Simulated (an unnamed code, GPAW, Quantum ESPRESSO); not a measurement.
# Angle-resolved view of monolayer PbBiIO2, part 3 of 8

Aim: the bands that angle-resolved photoemission would see on monolayer PbBiIO2, and the vacuum level. Spin–orbit coupling is left out of the bands unless a step names it.

unnamed code, Quantum ESPRESSO 7.5 and GPAW 26.7.0; DFT, LDA, plane-wave PAW, default files, scalar-relativistic (the session's first sound run).

So far, gap on the k-mesh (eV): step 2 (the crystal that the slab is cut from) 1.67.

## 4. Bands by layer (continued)

Peaks of A(k,E) at the labelled points: for each region the eleven nearest the zero at most, each over 6 % of that point's highest, and the highest may be left out; weight and spread sum the levels within three half widths or 0.3 eV, so near peaks share levels. Peaks of the spectral function, the first 40 of 85 rows:

| point | weight on | E (eV) | A (1/eV) | weight near the peak | rms spread of levels (eV) |
| --- | --- | --- | --- | --- | --- |
| M | total | -4.13 | 3.328 | 2 | 0 |
| M | total | -3.27 | 1.897 | 1 | 0 |
| M | total | -1.87 | 5.202 | 4 | 0.193 |
| M | total | -1.43 | 3.11 | 5 | 0.292 |
| M | total | -0.39 | 1.872 | 1 | 0 |
| M | total | 2.97 | 3.288 | 2 | 0 |
| M | total | 4.17 | 1.853 | 1 | 0 |
| M | total | 5.15 | 3.432 | 2 | 0 |
| M | top | -4.13 | 0.534 | 0.315 | 0 |
| M | top | -3.27 | 0.331 | 0.162 | 0 |
| M | top | -1.87 | 2.105 | 1.313 | 0.013 |
| M | top | -0.39 | 0.888 | 0.53 | 0 |
| M | top | 2.97 | 0.54 | 0.321 | 0 |
| M | top | 4.17 | 0.694 | 0.414 | 0 |
| M | top | 5.15 | 0.49 | 0.286 | 0 |
| M | middle | -4.13 | 1.255 | 0.77 | 0 |
| M | middle | -3.27 | 0.434 | 0.217 | 0 |
| M | middle | -1.85 | 0.891 | 0.773 | 0.214 |
| M | middle | -1.41 | 0.781 | 1.041 | 0.296 |
| M | middle | -0.41 | 0.227 | 0.1 | 0 |
| M | middle | 2.97 | 0.811 | 0.495 | 0 |
| M | middle | 4.17 | 0.478 | 0.263 | 0 |
| M | middle | 5.15 | 0.865 | 0.521 | 0 |
| M | bottom | -4.13 | 0.859 | 0.524 | 0 |
| M | bottom | -3.27 | 0.292 | 0.137 | 0 |
| M | bottom | -1.85 | 1.277 | 0.888 | 0.149 |
| M | bottom | -0.39 | 0.228 | 0.108 | 0 |
| M | bottom | 2.97 | 1.485 | 0.916 | 0 |
| M | bottom | 4.17 | 0.215 | 0.057 | 0 |
| M | bottom | 5.15 | 1.545 | 0.887 | 0 |
| Γ | total | -6.07 | 1.68 | 1 | 0 |
| Γ | total | -4.67 | 3.263 | 2 | 0 |
| Γ | total | -1.99 | 4.419 | 3 | 0.079 |
| Γ | total | -1.23 | 2.329 | 1 | 0 |
| Γ | total | -0.53 | 4.902 | 3 | 0.033 |
| Γ | total | 1.65 | 1.948 | 2 | 0.229 |
| Γ | total | 2.09 | 1.941 | 2 | 0.229 |
| Γ | total | 4.69 | 4.766 | 3 | 0.033 |
| Γ | top | -1.21 | 0.837 | 0.391 | 0 |
| Γ | top | -0.51 | 2.813 | 1.76 | 0.024 |

The DOS has structure finer than the step of the table below, so its rows give means over 2 eV, whole bins alone (the curve runs from -24.1 to 6.00 eV). Peaks (eV: height): total -22.2: 40.0, -15.6: 27.1, -2.7: 7.41, -1.3: 7.81; O 2p -4.7: 2.92, -2.7: 5.15, -2.0: 3.03, -1.3: 3.60; I 5p -2.6: 0.688, -1.3: 2.39, -0.8: 4.70; I 5s -11.2: 2.51; Bi 6s -9.7: 1.73, -0.4: 0.325.

DOS against E, zero at the valence-band maximum; means over each step; 7 of 11 lines; values in states/eV/cell:

| E (eV) | total | O 2p | I 5p | I 5s | Bi 6s | Pb 6s | Bi 6p |
| --- | --- | --- | --- | --- | --- | --- | --- |
| -22 | 5.00 | 0.00830 | 0.00103 | 4.1e-4 | 1.9e-4 | 4.8e-4 | 0.00130 |
| -20 | 0 | 0 | 0 | 0 | 0 | 0 | 0 |
| -18 | 1.97 | 0.00544 | 0.00167 | 5.9e-4 | 0.0518 | 0.0381 | 0.0933 |
| -16 | 4.33 | 0.0320 | 4.4e-4 | 4.2e-4 | 0.00754 | 0.00638 | 0.0143 |
| -14 | 0.695 | 0.00360 | 6.6e-5 | 3.5e-6 | 0.00159 | 6.4e-4 | 0.00718 |
| -12 | 0.899 | 0.00799 | 0.00611 | 0.769 | 0.0542 | 0.00176 | 0.0435 |
| -10 | 1.05 | 0.136 | 0.0197 | 0.162 | 0.650 | 0.0270 | 0.00681 |
| -8 | 0.703 | 0.205 | 0.00283 | 0.0109 | 0.0366 | 0.410 | 2.9e-4 |
| -6 | 0.355 | 0.0635 | 0.00246 | 0.00162 | 0.0241 | 0.220 | 6.4e-4 |
| -4 | 2.53 | 1.53 | 0.213 | 0.0202 | 0.0142 | 0.0118 | 0.482 |
| -2 | 3.91 | 2.38 | 0.736 | 0.00547 | 0.0411 | 0.125 | 0.249 |
| 0 | 2.56 | 0.578 | 1.66 | 0.00239 | 0.0883 | 0.0668 | 0.0544 |
| 2 | 1.07 | 0.0976 | 0.0684 | 0.00443 | 0.00238 | 0.0249 | 0.395 |
| 4 | 3.28 | 0.450 | 0.197 | 0.0180 | 0.0209 | 0.0429 | 1.13 |

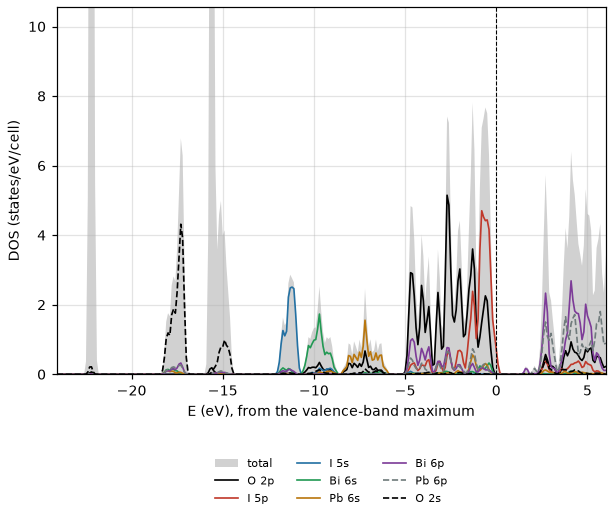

DOS against E. The peaks of deep states run off the scale.

Simulated valence spectra by photon energy, shown to 13 eV, since a deeper line would dwarf them at some energies; the 100 % can be that line's tail at the edge; this run's widths, added to any smearing of the DOS itself: Gaussian 0.3 eV, Lorentzian 0.1 eV plus 0.08 an eV of depth. Intensity against binding energy, zero at the valence-band maximum; values in % of the maximum within 13 eV:

```csv
binding energy (eV),21.2 eV,100 eV,900 eV,1486.7 eV,8047.8 eV
-1,1.48,2.41,2.27,2.49,2.47
0,22.8,11.3,25.3,25.7,24.4
1,69.6,64.4,65.7,65.6,68.8
2,39.7,77.3,24.4,22.7,24.8
3,31.6,64.3,18.0,17.2,22.1
4,29.2,57.0,17.8,17.5,23.1
5,13.3,27.7,9.67,10.0,13.8
6,2.81,8.65,7.44,8.08,12.5
7,4.26,14.5,12.9,13.8,24.8
8,3.25,11.6,10.7,11.9,20.0
9,2.74,11.0,15.8,17.5,29.1
10,2.80,14.9,23.2,25.6,42.9
11,-,19.7,37.0,39.5,59.2
12,-,16.5,28.6,32.2,41.2
```

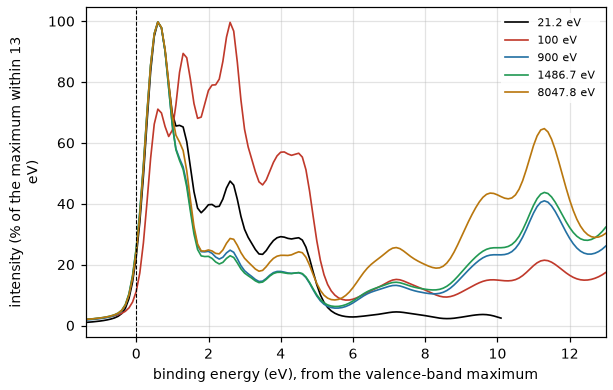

Intensity against binding energy.

Maxima picked by a test of local sharpness, so broad peaks and shoulders can be missing; peaks within 0.45 eV of a curve's cut are left out. Valence peaks, by row:

```
photon energy (eV)  binding energy (eV)  height (% of the maximum within 13 eV)  main shell  its share (%)
              21.2                7.222                                   4.473        O 2p          73.59
              21.2                4.472                                   28.88        O 2p          62.05
              21.2                4.022                                   29.22        O 2p          61.71
              21.2                2.622                                   47.65        O 2p          68.82
              21.2                2.072                                   39.94        O 2p          64.21
              21.2                1.222                                   66.01        I 5p          51.49
              21.2               0.6224                                     100        I 5p          75.58
               100                22.17                                   233.3       Bi 5d          98.36
               100                17.22                                    74.2        O 2s          47.79
               100                15.52                                   142.2       Pb 5d          86.55
               100                11.32                                   21.48        I 5s          57.79
               100                7.222                                   15.16        O 2p          63.06
               100                4.472                                   56.65        O 2p          91.35
               100                4.072                                   57.16        O 2p          91.23
               100                2.622                                     100        O 2p          94.68
               100                1.322                                   90.04        O 2p          92.02
               100               0.6224                                   71.48        O 2p          83.46
               900                22.17                                   237.9       Bi 5d          97.98
               900                15.52                                   222.1       Pb 5d          91.52
               900                11.32                                   40.98        I 5s           69.3
               900                7.172                                   13.21       Pb 6s          41.75
               900                3.972                                   17.81        I 5p          29.84
               900                2.622                                   24.81        I 5p          35.75
               900               0.6224                                     100        I 5p             87
              1487                22.17                                   310.7       Bi 5d          98.32
              1487                15.52                                   291.8       Pb 5d          94.27
              1487                11.32                                   43.77        I 5s          65.09
              1487                7.172                                   14.23       Pb 6s          46.69
              1487                3.972                                   17.53        I 5p          30.54
              1487                2.622                                   22.98        I 5p          38.87
              1487               0.6224                                     100        I 5p          87.63
              8048                22.17                                   252.6       Bi 5d          98.38
              8048                15.52                                   246.3       Pb 5d           95.3
              8048                11.27                                    64.8        I 5s          73.77
              8048                9.822                                   43.55       Bi 6s          58.33
              8048                7.172                                   25.64       Pb 6s          70.56
              8048                4.522                                   24.27       Bi 6p          44.04
              8048                2.622                                   28.81       Bi 6p          30.94
              8048                2.022                                   24.86        I 5p          44.22
              8048               0.6224                                     100        I 5p          76.99
```

From the valence-band maximum. Planar mean, electrostatic potential against z:

```csv
z (Å),"planar mean, electrostatic potential (eV)"
0,5.50
1,4.48
2,4.47
3,4.47
4,4.47
5,4.45
6,4.12
7,-0.842
8,-4.81
9,-5.94
10,-9.37
11,-2.06
12,0.462
13,5.49
14,6.64
15,6.69
16,6.70
17,6.70
18,6.70
19,6.22
```

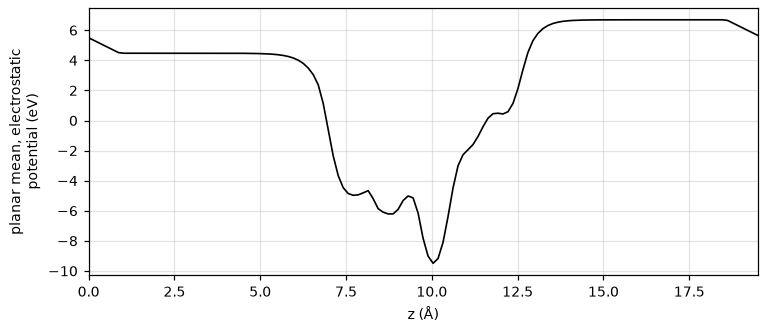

Planar mean, electrostatic potential against z.

The intensity has structure finer than the step of the table below, so its rows give means over 2 eV, whole bins alone (the curve runs from -24.1 to 1.40 eV). Peaks (eV: height): O K -2.5: 99.9; O K, E along x -1.8: 103; O K, E along y -1.8: 103; O K, E along z -2.6: 111, -0.7: 101.

Shapes are the site's partial DOS without matrix elements, which overweights lines from ligand s bands. Intensity against emission energy less the core level's binding energy, zero at the valence-band maximum; means over each step; values in % of the unpolarised maximum:

```
emission energy less the core level's binding energy (eV)    O K  O K, E along x  O K, E along y  O K, E along z
                                                      -22  0.288           0.313           0.313           0.238
                                                      -20  0.220           0.241           0.241           0.179
                                                      -18  0.416           0.467           0.467           0.315
                                                      -16   1.09            1.29            1.29           0.711
                                                      -14  0.800           0.850           0.850           0.701
                                                      -12   1.28            1.33            1.33            1.18
                                                      -10   5.13            5.70            5.70            3.98
                                                       -8   8.56            10.3            10.3            5.13
                                                       -6   12.6            13.4            13.4            11.1
                                                       -4   60.0            58.1            58.1            63.7
                                                       -2   91.3            94.3            94.3            85.3
                                                        0   30.2            22.3            22.3            46.0
```

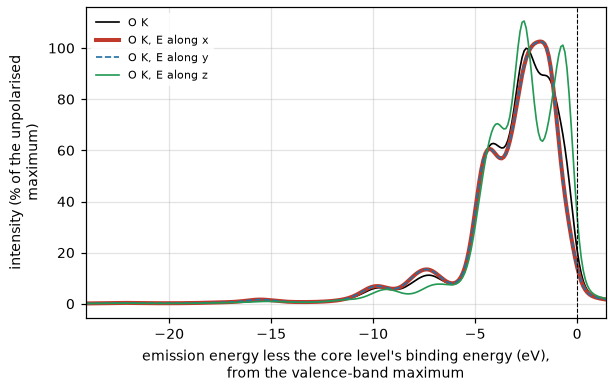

Intensity against emission energy less the core level's binding energy.

Window up to 6.0 eV. Shell moments, by row:

```csv
element,shell,occupied states an atom,centre of occupied part (eV),rms width of occupied part (eV),centre up to the window's top (eV),rms width up to the window's top (eV)
I,5s,1.948,-10.95,1.448,-10.58,2.713
I,5p,5.296,-1.26,1.512,-0.6721,2.227
Bi,6s,1.939,-8.971,3.822,-8.624,4.322
Bi,6p,1.905,-5.406,4.869,0.9048,5.378
Bi,5d,9.998,-22.13,0.9281,-22.12,0.9964
O,2s,1.807,-16.1,3.374,-14.45,6.334
O,2p,4.946,-3.163,2.469,-2.118,3.492
Pb,6s,1.815,-6.478,3.614,-5.652,4.465
Pb,6p,1.402,-5.315,5.815,1.649,5.357
Pb,5d,9.99,-15.52,1.148,-15.51,1.254
```

Shapes are the site's partial DOS without matrix elements, which overweights lines from ligand s bands. Emission peaks, by row:

| line | energy (eV) | height (%) |
| --- | --- | --- |
| O K | -7.272 | 11.2 |
| O K | -4.122 | 62.73 |
| O K | -2.472 | 100 |
| O K, E along x | -9.822 | 6.931 |
| O K, E along x | -7.372 | 13.46 |
| O K, E along x | -4.272 | 60.63 |
| O K, E along x | -1.822 | 102.6 |
| O K, E along y | -9.822 | 6.931 |
| O K, E along y | -7.372 | 13.46 |
| O K, E along y | -4.272 | 60.63 |
| O K, E along y | -1.822 | 102.6 |
| O K, E along z | -9.322 | 5.652 |
| O K, E along z | -3.922 | 70.49 |
| O K, E along z | -2.622 | 110.9 |
| O K, E along z | -0.7224 | 101.4 |

Recipe: projected DOS times atomic cross section and asymmetry factor (linear light, 0° from the polarisation), occupied states only, Fermi edge at 300 K, a Lorentzian width of 0.1 eV growing by 0.08 eV per eV of binding energy, and a resolution of 0.3 eV. Each atom is damped by exp[−depth/(λ cos θ)], θ = 45° from the normal, λ from the universal curve. Curves are cut 10 eV under the photon energy, above any shell that the free atom's threshold puts out of reach, or at the lower edge of the window: 10.1 eV at 21.2 eV, 24.1 eV at 100 eV, 24.1 eV at 900 eV, 24.1 eV at 1486.7 eV and 24.1 eV at 8047.8 eV. Matrix elements of the solid and inelastic losses aren't modelled, nor non-dipole terms, which matter above 3 keV.

How the area divides among the shells (%):

| shell | 21.2 eV | 100 eV | 900 eV | 1486.7 eV | 8047.8 eV |
| --- | --- | --- | --- | --- | --- |
| I 5s | 0.0 | 1.8 | 3.9 | 3.2 | 5.9 |
| I 5p | 41.7 | 0.8 | 7.6 | 6.2 | 6.1 |
| Bi 6s | 1.4 | 0.2 | 1.6 | 1.5 | 4.3 |
| Bi 6p | 7.3 | 0.2 | 0.8 | 0.9 | 2.3 |
| Bi 5d | 0.0 | 44.3 | 42.4 | 45.5 | 41.0 |
| O 2s | 0.0 | 8.9 | 8.3 | 4.7 | 1.9 |
| O 2p | 46.0 | 22.5 | 1.4 | 0.4 | 0.0 |
| Pb 6s | 0.9 | 0.1 | 1.1 | 1.1 | 3.3 |
| Pb 6p | 2.7 | 0.1 | 0.4 | 0.4 | 1.2 |
| Pb 5d | 0.0 | 20.9 | 32.5 | 36.0 | 34.1 |

Cross sections used, in Mb an electron:

```csv
shell,21.2 eV,100 eV,900 eV,1486.7 eV,8047.8 eV
I 5s,-,0.046,0.0023,9.6e-4,3.8e-5
I 5p,1.9,0.024,0.0018,7.5e-4,1.8e-5
Bi 6s,0.44,0.016,0.0012,5.5e-4,3.0e-5
Bi 6p,1.4,0.019,7.5e-4,3.6e-4,1.7e-5
Bi 5d,-,0.42,0.0086,0.0041,7.5e-5
O 2s,-,0.26,0.0034,9.4e-4,7.3e-6
O 2p,2.7,0.29,3.7e-4,6.3e-5,9.4e-8
Pb 6s,0.31,0.014,0.0010,4.9e-4,2.6e-5
Pb 6p,0.99,0.014,5.7e-4,2.8e-4,1.3e-5
Pb 5d,-,0.35,0.0078,0.0037,6.5e-5
```

Regions along c: top from 11.0 to 15.7 Å, middle from 9.0 to 10.5 Å, bottom from 3.8 to 8.5 Å.

States with weight above 0.08 nearest the zero at M of the zone, within the window kept, -7.2 to 5.7 eV (levels that the program groups as degenerate share a row):

```
E (eV)  weight, total  weight, top  weight, middle  weight, bottom
 -4.14           2.00         0.32            0.77            0.52
 -3.27           1.00         0.16            0.22            0.14
 -1.89           2.00         1.21            0.28            0.27
 -1.84           1.00         0.11            0.20            0.49
 -1.43           1.00         0.00            0.29            0.12
 -1.17           1.00         0.00            0.27            0.14
 -0.39           1.00         0.53            0.10            0.11
  2.97           2.00         0.32            0.49            0.92
  4.16           1.00         0.41            0.26            0.06
  5.15           2.00         0.29            0.52            0.89
```

States with weight above 0.08 nearest the zero at Γ of the zone, within the window kept, -7.2 to 5.7 eV (levels that the program groups as degenerate share a row):

```csv
E (eV),"weight, total","weight, top","weight, middle","weight, bottom"
-4.68,2.00,0.03,0.70,0.38
-2.02,2.00,0.01,0.57,0.34
-1.86,1.00,0.00,0.45,0.34
-1.24,1.00,0.39,0.28,0.10
-0.58,1.00,0.24,0.23,0.31
-0.51,2.00,1.52,0.12,0.04
1.64,1.00,0.30,0.27,0.15
2.10,1.00,0.07,0.10,0.64
4.64,1.00,0.01,0.04,0.35
4.71,2.00,0.38,0.78,0.51
```

States with weight above 0.08 nearest the zero at X of the zone, within the window kept, -7.2 to 5.7 eV (levels that the program groups as degenerate share a row):

```
E (eV)  weight, total  weight, top  weight, middle  weight, bottom
 -3.92           1.00         0.18            0.27            0.21
 -3.75           1.00         0.11            0.40            0.22
 -3.63           1.00         0.01            0.39            0.12
 -3.18           1.00         0.00            0.26            0.25
 -2.65           1.00         0.28            0.28            0.29
 -1.12           1.00         0.06            0.19            0.44
 -0.56           1.00         0.44            0.20            0.08
 -0.55           1.00         0.46            0.19            0.13
  0.00           1.00         0.85            0.03            0.00
  3.02           1.00         0.01            0.08            0.79
```

The largest force component on a free atom is 0.102 eV/Å. The relaxation held a dispersion term that this run leaves out, so the two needn't agree; the term doesn't enter the levels.

Measured cost: 12 s on 4 threads of Intel Xeon Platinum 8375C at 2.90GHz (Ice Lake), shared host (unnamed code, SCF, states at listed k-points, fields at the nuclei and DOS, LDA, BiPbIO2, 5 atoms, k-mesh 6×6×1, cutoff 420 eV).

[end of part 3 of 8]

[Logs are printed without paths, hosts, clocks, repeated set-up lines and the standing remarks that a program may print on its own settings, such as how far it seeks lower states.]

[Hosts, paths, dates, database ids (printed as entryN), source tags and the programs' standing remarks are cut or masked in the printed files.]

[Maps of the electrostatic potential energy from the unnamed code leave out the sawtooth potential of an applied field or a dipole correction, so their vacuum need not be flat; work functions include it.]
